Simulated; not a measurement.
# YN (Fm-3m): heat capacity C_V against temperature, fitted and tested on a withheld row

System: YN (Fm-3m), 1 Y and 1 N in the cell. Cell as run: a = 3.434, b = 3.434, c = 3.434 Å, angles 60.0, 60.0, 60.0°, 2 atoms. From the study “YN (Fm-3m): from the cell to its phonons”.

Method: DFT PBEsol, scalar-relativistic, plane waves, PAW. Settings shared by all rows: cutoff 420 eV, 12×12×12 k-mesh, 4×4×4 q-mesh, Gaussian occupations, smearing width 0.01 eV. Without the field, the optical modes at Γ form one degenerate level at 168 cm⁻¹. These are harmonic frequencies at zero temperature: anharmonic shifts, linewidths and thermal expansion are left out.

Harmonic thermodynamic functions per atom, from the density of states. Interpolated from a 4×4×4 q mesh.

Computed values, one withheld:

```csv
temperature (K),heat capacity C_V (J/mol-atom/K)
0,0.00
50,2.49
100,8.94
200,17.31
300,20.86
400,?
500,23.30
600,23.78
700,24.08
800,24.27
900,24.41
1000,24.51
```

**Question.** Choose a law, fit it, and give the withheld heat capacity C_V (temperature = 400 K).

**Law.** At high temperature the harmonic heat capacity approaches 3R as C_V = 3R (1 − Θ²/20T² + b/T⁴), a parabola in 1/T², with Θ the second-moment Debye temperature. Only rows above 0.85 × 3R are used. In symbols, C_V = c0 + c1 w + c2 w², w = 10⁴/T², with heat capacity C_V in J/mol-atom/K.

**Fit.** Least squares on 6 rows gives c0 = 24.9342, c1 = -43.1608 and c2 = 57.7718.

| temperature (K) | w | computed | fit | computed − fit |
| --- | --- | --- | --- | --- |
| 500 | 0.04 | 23.30 | 23.300 | 0.000 |
| 600 | 0.027778 | 23.78 | 23.780 | 0.000 |
| 700 | 0.020408 | 24.08 | 24.077 | 0.003 |
| 800 | 0.015625 | 24.27 | 24.274 | -0.004 |
| 900 | 0.012346 | 24.41 | 24.410 | 0.000 |
| 1000 | 0.01 | 24.51 | 24.508 | 0.002 |

The intercept, 24.93, stands against 3R = 24.94 J/(mol K). From the linear term, Θ = √(−20 × 10⁴ c1 / c0) = 588 K.

**Prediction.** At temperature = 400 K, w = 0.0625, so the law predicts 22.462 J/mol-atom/K. The computed value is 22.46 J/mol-atom/K, within one unit of its last digit of the prediction. The row lies beyond the fitted rows, so this is an extrapolation. The miss is of the size of the rounding of the printed values.

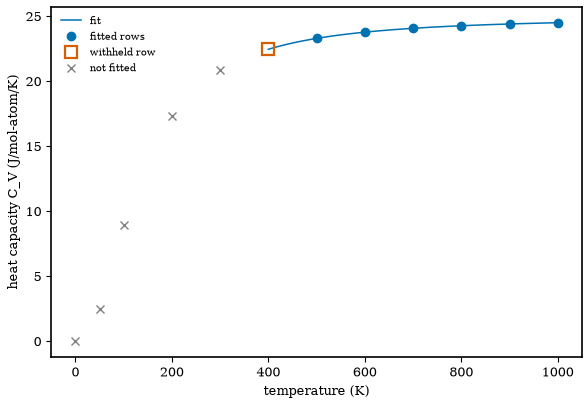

The rows, the fitted law and the withheld row.

Run time: 1.9 min on 4 threads of Arm Neoverse V1, shared host (DFPT phonons, PBEsol, YN, 2 atoms, k-mesh 12×12×12, cutoff 420 eV, q-mesh 4×4×4).

[Logs are printed without paths, hosts, clocks, repeated set-up lines and the standing remarks that a program may print on its own settings, such as how far it seeks lower states.]

[Hosts, paths, dates, database ids (printed as entryN), source tags and the programs' standing remarks are cut or masked in the printed files.]
